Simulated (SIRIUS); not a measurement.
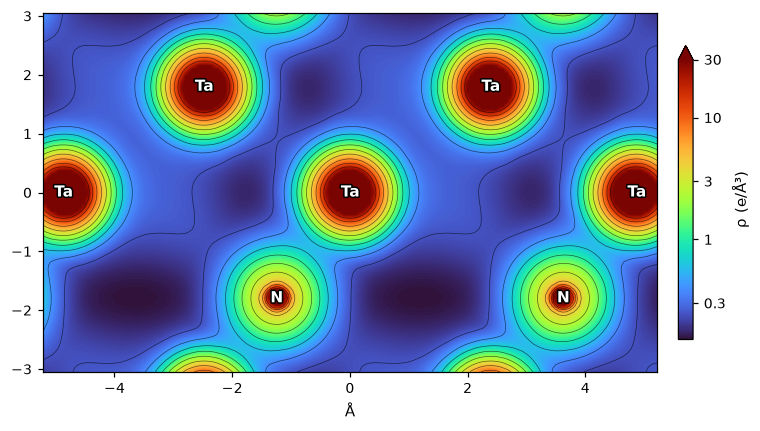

Figure. Ta2N. Electron density on the (110) plane of the conventional cell.

Space group P-3m1; a structure from a database of computed crystals, not necessarily the ambient phase.

Theory: Kohn-Sham DFT of a periodic cell, PBE, all-electron FP-LAPW in SIRIUS.

The calculation treats all electrons.

Input

```
{
  "control": {
    "processing_unit": "cpu",
    "std_evp_solver_name": "lapack",
    "gen_evp_solver_name": "lapack",
    "verbosity": 2,
    "print_forces": true,
    "ortho_rf": true,
    "use_second_variation": true,
    "rmt_max": 3.0,
    "num_bands_to_print": 24,
    "save_wf": true
  },
  "parameters": {
    "electronic_structure_method": "full_potential_lapwlo",
    "xc_functionals": ["XC_GGA_X_PBE", "XC_GGA_C_PBE"],
    "core_relativity": "dirac",
    "valence_relativity": "iora",
    "num_fv_states": 42,
    "smearing": "fermi_dirac",
    "smearing_width": 0.0018374661,
    "pw_cutoff": 24,
    "gk_cutoff": 4.7,
    "lmax_apw": 13,
    "lmax_rho": 8,
    "lmax_pot": 8,
    "num_mag_dims": 0,
    "auto_rmt": 0,
    "ngridk": [10, 10, 6],
    "shiftk": [0, 0, 0],
    "num_dft_iter": 80,
    "energy_tol": 1e-07,
    "density_tol": 1e-05,
    "use_symmetry": true
  },
  "settings": {"tol_ne": 1e-10},
  "iterative_solver": {"type": "exact"},
  "mixer": {"type": "anderson", "beta": 0.5, "max_history": 8},
  "unit_cell": {
    "lattice_vectors": [[5.8824557102, 0.0, 0.0], [-2.9412278551, 5.0943560816, 0.0], [0.0, 0.0, 9.2026657605]],
    "atom_types": ["N", "Ta"],
    "atom_files": {"N": "N.json", "Ta": "Ta.json"},
    "atoms": {
      "N": [[0.0, 0.0, 0.0]],
      "Ta": [[0.3333333333, 0.6666666667, 0.254711], [0.6666666667, 0.3333333333, 0.745289]]
    }
  }
}
```

Launched as:

```sh
OMP_NUM_THREADS=1 sirius.scf --input=sirius_start.json --output=start.json
OMP_NUM_THREADS=1 sirius.scf --input=sirius.json --output=output.json --task=1
```

Below, planes, directions and counts refer to the conventional cell (a = 3.11 Å, b = 3.11 Å, c = 4.87 Å, α = 90.00°, β = 90.00°, γ = 120.00°).

Read the bonding off the picture.

Answer. The plane passes through Ta and N nuclei. Ta–N (2.18 Å): the density is about 0.6 e/Å³ at the midpoint. Ta–Ta (2.99 Å): ρ is about 0.28 e/Å³ halfway. Ta–Ta (3.06 Å): ρ is about 0.24 e/Å³ halfway. Between the atoms the lowest density in this plane is 0.15 e/Å³.

Timing: the PBE single point behind this (3 atoms in its input) took 11 min (wall time) on one thread of Arm Neoverse V1. The host was shared with other jobs, which can slow a run.
